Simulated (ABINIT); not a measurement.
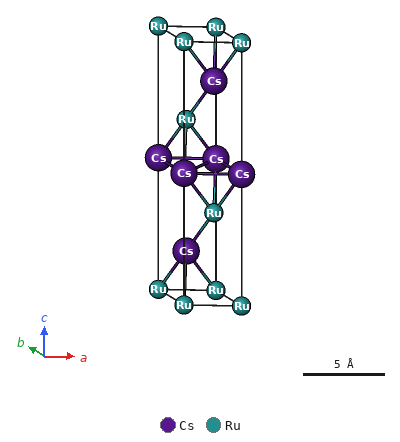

Fig. 1: The input geometry (ball-and-stick view of the cell 3 times as large as that of the calculation, set on its symmetry axes, seen slightly off an axis). An atom can appear more than once, as a periodic image.

**Positron calculation, with input and output: CsRu (part 1 of 2)**

CsRu (R-3m, 2 atoms in the cell), computed with Kohn-Sham DFT of a periodic cell, AM05, JTH PAW PBE v2.0, no spin polarisation (ABINIT 10.8.3).

The structure was made by swapping elements on the sites of another compound; it need not be a known phase.

### Output
```
.Version 10.8.3 of ABINIT
 DATASET    1 : space group R-3 m (#166); Bravais hR (rhombohedral)
================================================================================
 Values of the parameters that define the memory need for DATASET  1.
     intxc =       0    ionmov =       0      iscf =      17    lmnmax =      18
     lnmax =       6     mgfft =      45  mpssoang =       3    mqgrid =    3001
     natom =       2  nloc_mem =       2    nspden =       1   nspinor =       1
    nsppol =       1      nsym =      12    n1xccc =       1    ntypat =       2
    occopt =       3   xclevel =       2
       mpw =        1336          nfft =       91125          nkpt =          32
 PAW method is used; the additional fine FFT grid is defined by:
   mgfftf=        60    nfftf =    216000
================================================================================
================================================================================

 DATASET    2 : space group R-3 m (#166); Bravais hR (rhombohedral)
================================================================================
 Values of the parameters that define the memory need for DATASET  2.
     intxc =       0    ionmov =       0      iscf =      17    lmnmax =      18
     lnmax =       6     mgfft =      45  mpssoang =       3    mqgrid =    3001
     natom =       2  nloc_mem =       2    nspden =       1   nspinor =       1
    nsppol =       1      nsym =      12    n1xccc =       1    ntypat =       2
    occopt =       2   xclevel =       2
       mpw =         652          nfft =       91125          nkpt =           1
 PAW method is used; the additional fine FFT grid is defined by:
   mgfftf=        60    nfftf =    216000
================================================================================
================================================================================

--------------------------------------------------------------------------------
------------- Echo of variables that govern the present computation ------------
--------------------------------------------------------------------------------
 -outvars: echo values of preprocessed input variables --------
            acell      1.0000000000E+00  1.0000000000E+00  1.0000000000E+00 Bohr
              amu      1.32905430E+02  1.01070000E+02
             ecut      1.60000000E+01 Hartree
           getden1          0
           getden2          1
              ixc     -120135
      ixcpositron1          1
      ixcpositron2         11
           jdtset        1    2
           kptopt1          1
           kptopt2          0
         kptrlatt        6    0    0      0    6    0      0    0    6
          kptrlen1     4.07534216E+01
          kptrlen2     3.00000000E+01
            natom           2
            nband1         17
            nband2          1
           ndtset           2
            ngfft          45      45      45
          ngfftdg          60      60      60
             nkpt1         32
             nkpt2          1
            nline1          4
            nline2         10
           nnsclo1          0
           nnsclo2          2
            nstep          80
             nsym          12
           ntypat           2
           occopt1          3
           occopt2          2
        optforces1          2
        optforces2          0
        optstress1          1
        optstress2          0
        pawecutdg      3.20000000E+01 Hartree
         positron1          0
         positron2          1
           prtden1          1
           prtden2          0
        prtebands           0
           prteig           0
            prtwf           0
            rprim      3.3961184703E+00  1.9607499125E+00  1.0840660202E+01
                      -3.3961184703E+00  1.9607499125E+00  1.0840660202E+01
                       0.0000000000E+00 -3.9214998251E+00  1.0840660202E+01
           shiftk1     0.00000000E+00  0.00000000E+00  0.00000000E+00
           shiftk2     5.00000000E-01  5.00000000E-01  5.00000000E-01
          spgroup         166
           toldfe1     0.00000000E+00 Hartree
           toldfe2     1.00000000E-07 Hartree
           tolvrs1     1.00000000E-10
           tolvrs2     0.00000000E+00
           tsmear1     7.34986000E-03 Hartree
           tsmear2     1.00000000E-02 Hartree
            typat      1  2
           useylm           1
           xangst      0.0000000000E+00 -2.6458862716E-11  8.6049454891E+00
                       0.0000000000E+00  0.0000000000E+00  0.0000000000E+00
            xcart      0.0000000000E+00 -5.0000004137E-11  1.6260990303E+01
                       0.0000000000E+00  0.0000000000E+00  0.0000000000E+00
             xred      5.0000000000E-01  5.0000000000E-01  5.0000000000E-01
                       0.0000000000E+00  0.0000000000E+00  0.0000000000E+00
            znucl       55.00000   44.00000

================================================================================

 chkinp: Checking input parameters for consistency, jdtset=   1.

 chkinp: Checking input parameters for consistency, jdtset=   2.

================================================================================
== DATASET  1 ==================================================================

--- !DatasetInfo
iteration_state: {dtset: 1, }
dimensions: {natom: 2, nkpt: 32, mband: 17, nsppol: 1, nspinor: 1, nspden: 1, mpw: 1336, }
cutoff_energies: {ecut:  16.0, pawecutdg:  32.0, }
electrons: {nelect:   2.50000000E+01, charge:   0.00000000E+00, occopt:   3.00000000E+00, tsmear:   7.34986000E-03, }
meta: {optdriver: 0, ionmov: 0, optcell: 0, iscf: 17, paral_kgb: 0, }
...

 Real(R)+Recip(G) space primitive vectors, cartesian coordinates (Bohr,Bohr^-1):
 R(1)=  3.3961185  1.9607499 10.8406602  G(1)=  0.1472269  0.0850015  0.0307484
 R(2)= -3.3961185  1.9607499 10.8406602  G(2)= -0.1472269  0.0850015  0.0307484
 R(3)=  0.0000000 -3.9214998 10.8406602  G(3)=  0.0000000 -0.1700030  0.0307484
 Unit cell volume ucvol=  4.3312377E+02 bohr^3
 Angles (23,13,12)=  3.42663535E+01  3.42663535E+01  3.42663535E+01 degrees

 Coarse grid specifications (used for wave-functions):

 getcut: wavevector=  0.0000  0.0000  0.0000  ngfft=  45  45  45
         ecut(hartree)=     16.000   => boxcut(ratio)=   2.11998

 Fine grid specifications (used for densities):

 getcut: wavevector=  0.0000  0.0000  0.0000  ngfft=  60  60  60
         ecut(hartree)=     32.000   => boxcut(ratio)=   2.04407

--- Pseudopotential description ------------------------------------------------
- pspini: atom type   1  psp file is ./Cs.GGA_PBE-JTH.xml
 Pseudopotential format is: paw10
 basis_size (lnmax)=  6 (lmn_size= 18), orbitals=   0   0   1   1   2   2
 Spheres core radius: rc_sph= 2.20660278
 Shapefunction is SIN type: shapef(r)=[sin(pi*r/rshp)/(pi*r/rshp)]**2
 Radius for shape functions =  2.00394208
 Compensation charge density is not taken into account in XC energy/potential

- pspini: atom type   2  psp file is ./Ru.GGA_PBE-JTH.xml
 Pseudopotential format is: paw10
 basis_size (lnmax)=  6 (lmn_size= 18), orbitals=   0   0   1   1   2   2
 Spheres core radius: rc_sph= 2.21046734
 Shapefunction is SIN type: shapef(r)=[sin(pi*r/rshp)/(pi*r/rshp)]**2
 Radius for shape functions =  2.00219127
 Compensation charge density is not taken into account in XC energy/potential

   2.12264920E+03                                ecore*ucvol(ha*bohr**3)
--------------------------------------------------------------------------------

================================================================================

--- !BeginCycle
iteration_state: {dtset: 1, }
solver: {iscf: 17, nstep: 80, nline: 4, wfoptalg: 10, }
tolerances: {tolvrs: 1.00E-10, }
...

     iter   Etot(hartree)      deltaE(h)  residm     nres2
 ETOT  1  -112.88147757740    -1.129E+02 1.063E+01 5.080E+01
 ETOT  2  -116.08364494742    -3.202E+00 1.236E-01 8.445E+01
 ETOT  3  -115.96573225112     1.179E-01 5.987E-02 8.644E+00
 ETOT  4  -115.95716748326     8.565E-03 1.614E-02 5.228E+00
 ETOT  5  -115.94525319976     1.191E-02 4.381E-03 9.839E-01
 ETOT  6  -115.94294942375     2.304E-03 1.542E-03 3.474E-01
 ETOT  7  -115.94143918299     1.510E-03 5.362E-04 2.081E-02
 ETOT  8  -115.94145435870    -1.518E-05 2.817E-04 2.716E-02
 ETOT  9  -115.94141252700     4.183E-05 2.155E-05 2.868E-04
 ETOT 10  -115.94141207641     4.506E-07 1.481E-05 1.101E-05
 ETOT 11  -115.94141211397    -3.757E-08 1.632E-06 2.680E-06
 ETOT 12  -115.94141210650     7.474E-09 7.191E-07 4.283E-07
 ETOT 13  -115.94141210589     6.131E-10 6.069E-07 5.173E-08
 ETOT 14  -115.94141210582     6.725E-11 2.732E-07 3.646E-09
 ETOT 15  -115.94141210583    -7.844E-12 3.955E-07 1.918E-10
 ETOT 16  -115.94141210583     0.000E+00 1.895E-07 1.317E-11

 At SCF step   16       nres2   =  1.32E-11 < tolvrs=  1.00E-10 =>converged.

 Cartesian components of stress tensor (hartree/bohr^3)
  sigma(1 1)=  2.17318276E-04  sigma(3 2)=  3.54628448E-14
  sigma(2 2)=  2.17318282E-04  sigma(3 1)=  0.00000000E+00
  sigma(3 3)=  1.12386598E-04  sigma(2 1)=  0.00000000E+00

--- !ResultsGS
iteration_state: {dtset: 1, }
comment   : Summary of ground state results
lattice_vectors:
- [  3.3961185,   1.9607499,  10.8406602, ]
- [ -3.3961185,   1.9607499,  10.8406602, ]
- [  0.0000000,  -3.9214998,  10.8406602, ]
lattice_lengths: [  11.52814,   11.52814,   11.52814, ]
lattice_angles: [ 34.266,  34.266,  34.266, ] # degrees, (23, 13, 12)
lattice_volume:   4.3312377E+02
convergence: {deltae:  0.000E+00, res2:  1.317E-11, residm:  1.895E-07, diffor: null, }
etotal    :  -1.15941412E+02
entropy   :   0.00000000E+00
fermie    :   1.48343233E-01
cartesian_stress_tensor: # hartree/bohr^3
- [  2.17318276E-04,   0.00000000E+00,   0.00000000E+00, ]
- [  0.00000000E+00,   2.17318282E-04,   3.54628448E-14, ]
- [  0.00000000E+00,   3.54628448E-14,   1.12386598E-04, ]
pressure_GPa:  -5.3647E+00
xred      :
- [  5.0000E-01,   5.0000E-01,   5.0000E-01, Cs]
- [  0.0000E+00,   0.0000E+00,   0.0000E+00, Ru]
cartesian_forces: # hartree/bohr
- [ -0.00000000E+00,  -0.00000000E+00,  -0.00000000E+00, ]
- [ -0.00000000E+00,  -0.00000000E+00,  -0.00000000E+00, ]
force_length_stats: {min:   0.00000000E+00, max:   0.00000000E+00, mean:   0.00000000E+00, }
...

 Integrated electronic density in atomic spheres:
 ------------------------------------------------
 Atom  Sphere_radius  Integrated_density
    1        2.20660          5.36198207
    2        2.21047         13.54063319

================================================================================

 ----iterations are completed or convergence reached----

 Mean square residual over all n,k,spin=   37.293E-11; max=  18.950E-08
 reduced coordinates (array xred) for    2 atoms
       0.500000000000      0.500000000000      0.500000000000
       0.000000000000      0.000000000000      0.000000000000
 rms dE/dt=  0.0000E+00; max dE/dt=  0.0000E+00; dE/dt below (all hartree)
    1       0.000000000000      0.000000000000      0.000000000000
    2       0.000000000000      0.000000000000      0.000000000000

 cartesian coordinates (angstrom) at end:
    1      0.00000000000000    -0.00000000002646     8.60494548914520
    2      0.00000000000000     0.00000000000000     0.00000000000000

 cartesian forces (hartree/bohr) at end:
    1     -0.00000000000000    -0.00000000000000    -0.00000000000000
    2     -0.00000000000000    -0.00000000000000    -0.00000000000000
 frms,max,avg= 0.0000000E+00 0.0000000E+00   0.000E+00  0.000E+00  0.000E+00 h/b
```

Timing: the ABINIT run behind this (2 atoms in its input) took 63 s on one thread of Arm Neoverse V2. Launch command: `abinit run.abi > log 2>&1`. The host was shared with other jobs, which can slow a run.
